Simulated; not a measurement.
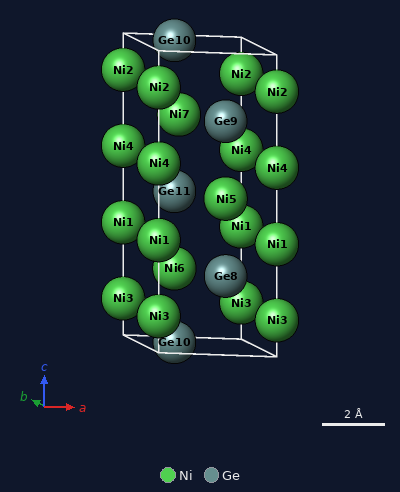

Figure 1. The structure as given in the input (spheres-only view of the cell of the calculation, seen slightly off an axis; atoms are numbered from 1 in the order of the input).

**Run report: Ni7Ge4, single-point calculation**

Ni7Ge4 (P1, 11 atoms in the cell), computed with DFT LDA, scalar-relativistic, plane waves, PAW, no spin polarisation.

The structure derives from a Materials Project entry. Figures and captions count atoms from 1; the log counts them from 0 in places.

The input
```yaml
crystal:
  lattice:
    - [3.9358401748, 0.0, 0.0]
    - [-1.9679200874, 3.4085375766, 0.0]
    - [0.0, 0.0, 9.92155483]
  atoms:
    - { symbol: Ni, position: [0.0, 0.0, 0.37313423] }
    - { symbol: Ni, position: [0.0, 0.0, 0.87875668] }
    - { symbol: Ni, position: [0.0, 0.0, 0.12124332] }
    - { symbol: Ni, position: [0.0, 0.0, 0.62686577] }
    - { symbol: Ni, position: [0.66666667, 0.33333333, 0.5] }
    - { symbol: Ni, position: [0.33333333, 0.66666667, 0.24493464] }
    - { symbol: Ni, position: [0.3714446336, 0.66666667, 0.75506536] }
    - { symbol: Ge, position: [0.66666667, 0.33333333, 0.24358416] }
    - { symbol: Ge, position: [0.66666667, 0.33333333, 0.75641584] }
    - { symbol: Ge, position: [0.33333333, 0.66666667, 0.0] }
    - { symbol: Ge, position: [0.33333333, 0.66666667, 0.5] }
basis:
  ecutwfc: 500
  fft_grid_basis: typed
kpoints:
  mp_grid: { grid: [12, 12, 4] }
hamiltonian:
  xc: lda
scf:
  occupations: { method: gaussian, width: 0.05 }
output:
  forces: true
  stress: true
  eigenvalues: true
  bader: true
  write_density: true
  volumetric_format: npy
```

Machine: 2 threads of Intel Xeon (Granite Rapids), 96 GiB of memory available, shared host.

Run as:
```bash
dft run input.yaml --threads 2 --pin off --max-ram 4096MiB --backend cpu --events-out ev --progress --plain --runs-dir out
```

Output
```
Engine: dft, x86_64-unknown-linux-gnu
Pseudopotentials: kind: paw
Pseudopotential: Ni, paw, valence charge 18, recommended cutoff 420 eV (normal), Ni.paw
Pseudopotential: Ge, paw, valence charge 14, recommended cutoff 420 eV (normal), Ge.paw
Functional definition: SPW92
  exchange = slater_x
  correlation = pw_c
Crystal: 11 atoms, lattice volume = 133.102 Å³
Basis set: ecut = 500 eV, 3355 PW (Γ)
Bands: 110, of which v1, the nominal top of the filled ones, is band 91 counted from 1 (90 counted from 0)
Symmetry: 1 space group operations
Space group: P1 (ITA 1), of the structure as read, at distance tolerance 5.1e-5 Å
k-points: 292 of 576 (time reversal used)
Non-local potential: Ni, projectors of the file, l = 0: 3, l = 1: 2, l = 2: 3, l = 3: 1
Non-local potential: Ge, projectors of the file, l = 0: 2, l = 1: 2, l = 2: 3, l = 3: 1
PAW form: soft (Blöchl's): semilocal exchange-correlation on the pseudo side does not see the compensation charge
PAW frozen core: Ni, regenerated for the run's functional, and the local potential with it (the file was generated under x = pbe(κ = 0.804, μ = 0.2195149727645171), c = pbe(β = 0.06672455060314922))
PAW frozen core: Ge, regenerated for the run's functional, and the local potential with it (the file was generated under x = pbe(κ = 0.804, μ = 0.2195149727645171), c = pbe(β = 0.06672455060314922))
PAW one-centre angular grid: Ni, 590 points (default); XC on 64 Gauss nodes
PAW one-centre angular grid: Ge, 590 points (default); XC on 64 Gauss nodes
Initial density: superposition of atomic densities (neutral atoms: chi_scale 0, normalization atom), corrected by the library's trained network
Initial wavefunctions: pseudopotential atomic-orbital guess
Functional: x = slater, c = lda
SCF iter   1: F=—  HF=-57280.023351 eV  |F-HF|=—  |Δ(HF+E_count)|=         —  Δρ=1.95e-2  dr2=2.38e-1  ethr=1.77e-3  ⟨swp⟩=5.6  Hψ=113612  notcnv=0  defer=2209
preconditioner: auto → LDOS  [metal: Δε(μ)=0.006 eV  Ē_g=15.079 eV  σ=0.050 eV  W_gap=0.06  n_scr=50 (ndim 8)  ℏωp=36.1 eV  f_vac=0.012  D(μ)=6.12/eV (n_scr^D=50)  β→1.0]
SCF iter   2: F=—  HF=-57280.137788 eV  |F-HF|=—  |Δ(HF+E_count)|=   1.14e-1  Δρ=3.25e-2  dr2=7.72e-1  ethr=1.31e-4  ⟨swp⟩=3.0  Hψ=67791  notcnv=0  defer=3393
SCF iter   3: F=—  HF=-57279.981935 eV  |F-HF|=—  |Δ(HF+E_count)|=   1.56e-1  Δρ=6.46e-3  dr2=3.47e-2  ethr=1.31e-4  ⟨swp⟩=3.0  Hψ=59455  notcnv=0  defer=3393
SCF iter   4: F=—  HF=-57279.977301 eV  |F-HF|=—  |Δ(HF+E_count)|=   4.63e-3  Δρ=1.76e-3  dr2=2.34e-3  ethr=1.91e-5  ⟨swp⟩=2.0  Hψ=39194  notcnv=0  defer=3396
SCF iter   5: F=—  HF=-57279.976819 eV  |F-HF|=—  |Δ(HF+E_count)|=   4.82e-4  Δρ=7.38e-4  dr2=4.90e-4  ethr=1.28e-6  ⟨swp⟩=2.0  Hψ=48470  notcnv=0  defer=3396
SCF iter   6: F=—  HF=-57279.976755 eV  |F-HF|=—  |Δ(HF+E_count)|=   6.39e-5  Δρ=2.36e-4  dr2=6.50e-5  ethr=2.69e-7  ⟨swp⟩=2.0  Hψ=52748  notcnv=0  defer=3396
SCF iter   7: F=—  HF=-57279.976442 eV  |F-HF|=—  |Δ(HF+E_count)|=   3.13e-4  Δρ=9.98e-5  dr2=1.21e-5  ethr=3.57e-8  ⟨swp⟩=2.5  Hψ=40927  notcnv=0  defer=3396
SCF iter   8: F=—  HF=-57279.976441 eV  |F-HF|=—  |Δ(HF+E_count)|=   7.79e-7  Δρ=5.12e-5  dr2=2.46e-6  ethr=6.62e-9  ⟨swp⟩=2.2  Hψ=39242  notcnv=0  defer=3396
SCF iter   9: F=—  HF=-57279.976441 eV  |F-HF|=—  |Δ(HF+E_count)|=   1.90e-7  Δρ=1.92e-5  dr2=3.82e-7  ethr=1.35e-9  ⟨swp⟩=2.0  Hψ=37446  notcnv=0  defer=3396
SCF iter  10: F=-57279.976441 eV  HF=-57279.976441 eV  |F-HF|=5.09e-8  |Δ(HF+E_count)|=   2.50e-8  Δρ=7.36e-6  dr2=5.64e-8  ethr=5.49e-11  ⟨swp⟩=10.0  Hψ=148785  notcnv=0
SCF 1 converged in 10 iterations: F = -57279.976441 eV  dr2 = 5.64e-8
  greatest PAW one-centre occupation: 1.002 electrons in one spin orbital (limit 2), on the Ni atom at site 6 (counted from 0), in its partial waves of l = 1
```

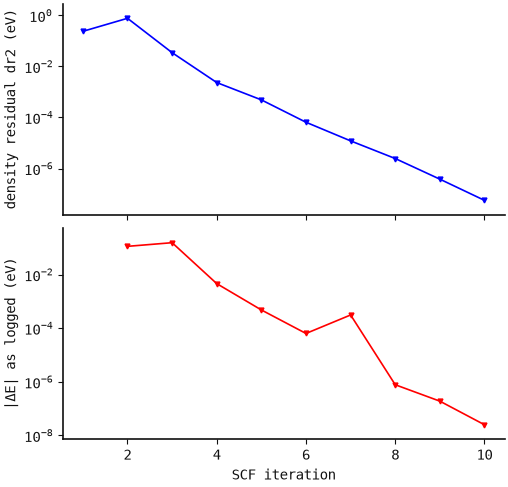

Figure 2. Convergence of the self-consistent field: density residual dr2 and size of the energy change against the SCF iteration. The residual comes down, with one marked jump up, by a factor of about 3, at step 2.

```
SCF converged after 10 iterations
Free energy (F): -57279.976441 eV
Harris-Foulkes:  -57279.976441 eV  (|F-HF|=5.09e-8)
Internal energy: -57279.968647 eV  (E = F + TS)
E sigma→0 (E₀):  -57279.972544 eV
Entropy (-TS):   -0.007794 eV (-0.709 meV/atom)
Fermi energy:    16.792763 eV
--- Per-component energies (eV) ---
  E_band       = -2316.350575
  E_kinetic    = 2458.154819
  E_local      = -34885.894822  (includes V_loc(G=0)·N_el)
  E_nonlocal   = 6185.539366
  E_hartree    = 14981.610187
  E_xc         = -900.619068
  E_vxc        = -1037.430049  (∫ρ·V_xc dr)
  E_paw        = -18736.223477  (= ΣΔE_a)
  E_vpaw       = -4999.965179  (= ΣTr[D̂ρ^β])
  E_aug_tail   = 0.001416  (compensation charges beyond the density's cutoff)
  E_ewald      = -26393.209215
  E_core_change = 10.672148  (= ΣΔE_core)
  E_smearing   = -0.007794  (= −TS)
  E_closure    = 0.000000  (closes the sum)
  Σ components = -57279.976441   (vs F -57279.976441, Δ=0.00e0)
--- Forces (eV/Å), atoms counted from 1 ---
  atom   1  Ni     0.00072236    -0.00043561     0.02995856
  atom   2  Ni     0.27108676     0.08329151    -0.00279378
  atom   3  Ni     0.00999980    -0.00160728     0.05497307
  atom   4  Ni     0.22109408     0.06889094    -0.08038551
  atom   5  Ni    -0.03635065     0.00334761    -0.00198305
  atom   6  Ni    -0.00137607    -0.00138682    -0.04577112
  atom   7  Ni    -1.93795795     0.20118256     0.03871140
  atom   8  Ge     0.00433860     0.00047900     0.03008124
  atom   9  Ge     1.48750904    -0.35467148    -0.02017135
  atom  10  Ge    -0.00787715     0.00078044    -0.01378670
  atom  11  Ge    -0.01118612     0.00013004     0.01116693
  max |Σ_I F_I| component: 2.69e-6 eV/Å
--- Stress (GPa, compression-positive) ---
       -5.985457      -1.013628       0.311949
       -1.013628      -6.572365       0.001930
        0.311949       0.001930      -6.700200
  P = ⅓ Tr σ = -6.4193 GPa (-64.193 kbar)
--- Band table (eV; the first three rows and the last of 292) ---
  k-point 0: bands = ["-85.9110", "-85.9036", "-85.8279", "-85.6113", "-85.6062", "-85.4807", "-85.4711", "-46.8708", "-46.7978", "-46.7939", "-46.7497", "-46.7341", "-46.7328", "-46.6841", "-46.6813", "-46.5863", "-46.5351", "-46.4793", "-46.4431", "-46.4299", "-46.4238", "-46.4066", "-46.3853", "-46.3126", "-46.3014", "-46.3009", "-46.2956", "-46.2877", "-8.1464", "-8.1301", "-8.1242", "-8.1126", "-8.1120", "-8.0974", "-8.0965", "-8.0853", "-8.0828", "-8.0801", "-8.0800", "-8.0593", "-8.0536", "-8.0464", "-8.0464", "-7.8756", "-7.8589", "-7.8583", "-7.8576", "-7.8569", "3.8737", "5.1702", "5.6926", "8.2934", "10.7494", "11.8941", "11.9028", "12.2403", "12.2489", "12.5329", "12.5503", "12.6607", "12.9878", "13.4224", "13.4583", "13.5210", "13.5378", "13.7786", "13.7979", "13.8061", "14.0998", "14.1105", "14.6510", "14.6803", "15.0530", "15.0761", "15.1485", "15.1865", "15.3964", "15.4355", "15.4367", "15.4592", "15.5391", "15.5958", "15.6268", "15.6603", "15.6830", "16.0802", "16.1399", "17.0227", "17.9776", "18.3927", "19.0377", "19.1320", "19.2791", "19.6687", "19.8320", "20.0431", "20.2459", "20.2697", "20.3362", "20.5620", "21.4267", "21.4888", "21.5435", "21.6948", "21.8135", "21.8834", "21.9896", "23.0510", "23.0890", "24.3210"]
  k-point 1: bands = ["-85.9110", "-85.9036", "-85.8279", "-85.6113", "-85.6063", "-85.4807", "-85.4711", "-46.8708", "-46.7978", "-46.7939", "-46.7497", "-46.7341", "-46.7328", "-46.6841", "-46.6813", "-46.5863", "-46.5340", "-46.4814", "-46.4432", "-46.4299", "-46.4238", "-46.4066", "-46.3836", "-46.3127", "-46.3018", "-46.3011", "-46.2956", "-46.2877", "-8.1464", "-8.1301", "-8.1242", "-8.1126", "-8.1120", "-8.0975", "-8.0966", "-8.0852", "-8.0827", "-8.0800", "-8.0800", "-8.0594", "-8.0537", "-8.0464", "-8.0464", "-7.8756", "-7.8589", "-7.8583", "-7.8576", "-7.8569", "3.9409", "4.8106", "6.1863", "7.9320", "11.0888", "11.9048", "11.9127", "12.1949", "12.1994", "12.3318", "12.6011", "12.6198", "13.0987", "13.3254", "13.3629", "13.5931", "13.6025", "13.7707", "13.7933", "13.8139", "14.1206", "14.1354", "14.6487", "14.6807", "14.8904", "15.1055", "15.1417", "15.2974", "15.4113", "15.4369", "15.4385", "15.4679", "15.5619", "15.5832", "15.6093", "15.7569", "15.7786", "16.0468", "16.0992", "16.9972", "17.7702", "18.6878", "19.1048", "19.1836", "19.3660", "19.6733", "19.8351", "19.9874", "20.0366", "20.1841", "20.2622", "20.3315", "20.6833", "21.1903", "21.2272", "22.0028", "22.1548", "22.2949", "22.6456", "23.2105", "23.2525", "24.6604"]
  k-point 2: bands = ["-85.9110", "-85.9036", "-85.8279", "-85.6113", "-85.6063", "-85.4807", "-85.4711", "-46.8708", "-46.7978", "-46.7939", "-46.7497", "-46.7341", "-46.7328", "-46.6841", "-46.6813", "-46.5863", "-46.5329", "-46.4835", "-46.4432", "-46.4299", "-46.4239", "-46.4066", "-46.3819", "-46.3127", "-46.3023", "-46.3011", "-46.2956", "-46.2877", "-8.1463", "-8.1301", "-8.1242", "-8.1126", "-8.1120", "-8.0976", "-8.0967", "-8.0851", "-8.0826", "-8.0800", "-8.0800", "-8.0594", "-8.0537", "-8.0464", "-8.0463", "-7.8756", "-7.8589", "-7.8583", "-7.8576", "-7.8569", "4.0421", "4.5548", "6.7043", "7.4372", "11.7272", "11.7340", "11.9177", "11.9261", "12.1556", "12.1680", "12.6579", "12.6780", "13.1619", "13.2561", "13.2950", "13.6337", "13.6393", "13.7557", "13.7822", "13.8143", "14.1417", "14.1612", "14.6453", "14.6810", "14.8528", "15.0686", "15.1065", "15.3618", "15.4245", "15.4389", "15.4446", "15.4819", "15.5502", "15.5756", "15.7015", "15.8369", "15.8847", "15.9948", "16.0309", "16.9700", "17.6169", "19.0388", "19.2022", "19.2592", "19.4211", "19.6338", "19.6959", "19.8312", "19.9992", "20.0321", "20.1664", "20.2073", "20.2565", "21.0957", "21.1119", "22.2950", "22.4221", "22.4749", "22.5929", "23.7644", "23.8241", "24.1762"]
  k-point 291: bands = ["-85.9109", "-85.9035", "-85.8276", "-85.6116", "-85.6063", "-85.4808", "-85.4711", "-46.8720", "-46.7991", "-46.7948", "-46.7506", "-46.7361", "-46.7336", "-46.6851", "-46.6827", "-46.5885", "-46.5289", "-46.4837", "-46.4425", "-46.4293", "-46.4232", "-46.4051", "-46.3820", "-46.3125", "-46.3021", "-46.3011", "-46.2955", "-46.2877", "-8.1411", "-8.1249", "-8.1209", "-8.1146", "-8.1081", "-8.0968", "-8.0937", "-8.0899", "-8.0855", "-8.0838", "-8.0801", "-8.0693", "-8.0536", "-8.0523", "-8.0428", "-7.8725", "-7.8614", "-7.8587", "-7.8574", "-7.8513", "6.3211", "6.7760", "7.0320", "7.6216", "9.5942", "10.1170", "11.1007", "11.4558", "12.4524", "12.5112", "13.0228", "13.1207", "13.1997", "13.2175", "13.4905", "13.5359", "13.6567", "13.7500", "13.8236", "14.1085", "14.2111", "14.2319", "14.3656", "14.3846", "14.3973", "14.4157", "14.4758", "14.6537", "14.7574", "15.0128", "15.1844", "15.3021", "15.3327", "15.3658", "15.3804", "15.4376", "15.4824", "15.5681", "15.6020", "15.7847", "15.8584", "16.0323", "16.0746", "16.4081", "16.6486", "17.9993", "18.5538", "19.1138", "19.5993", "19.8891", "19.9474", "20.6800", "20.9962", "21.2711", "21.3458", "25.5588", "25.5985", "25.6124", "25.8389", "27.1866", "27.5335", "27.6175"]
--- Bader charges: 11 sites ---
  site symbol  charge [e]  shift [e]
     0     Ni     -0.0275     0.0008
     1     Ni     -0.1158     0.0019
     2     Ni     -0.1148     0.0019
     3     Ni     -0.0282     0.0008
     4     Ni     -0.2520     0.0026
     5     Ni     -0.2516     0.0030
     6     Ni     -0.2577     0.0032
     7     Ge      0.2745     0.0036
     8     Ge      0.2830     0.0039
     9     Ge      0.2314     0.0031
    10     Ge      0.2587     0.0036
  estimated error of the sums over rays = 7.8e-4 e
```

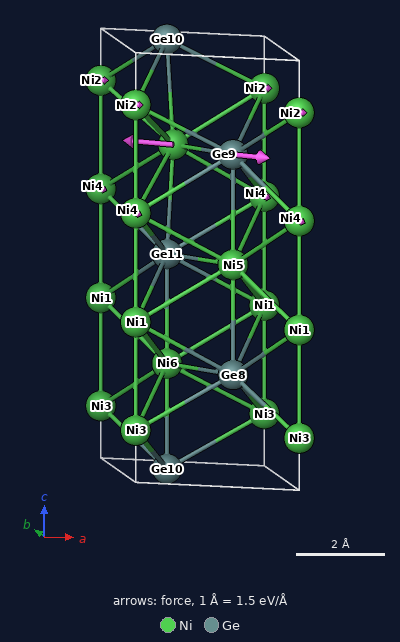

Figure 3. Forces on the atoms as pink arrows (ball-and-stick view of the cell of the calculation, seen slightly off an axis; atoms are numbered from 1 in the order of the input); the smallest are left out. The largest act on Ni7 (1.95 eV/Å); Ge9 (1.53 eV/Å). The geometry is not a stationary point of this energy.

Results in brief

```tsv
quantity	value
outcome	converged
space group (tolerance 0.01 Å)	P1 (1)
electrons treated	182
free energy	−57279.9764 eV
Fermi energy	16.793 eV
gap on the k-point mesh	none (metallic)
pressure	−6.42 GPa
largest force (length of the vector)	1.949 eV/Å
wall time	3.4 min (CPU time 6.7 min)
peak memory	3.4 GiB
```

Notes

The run has no spin polarisation, so a magnetic state may lie lower. The cell is under a tension of 6.4 GPa at this level, so it is not at its equilibrium volume.
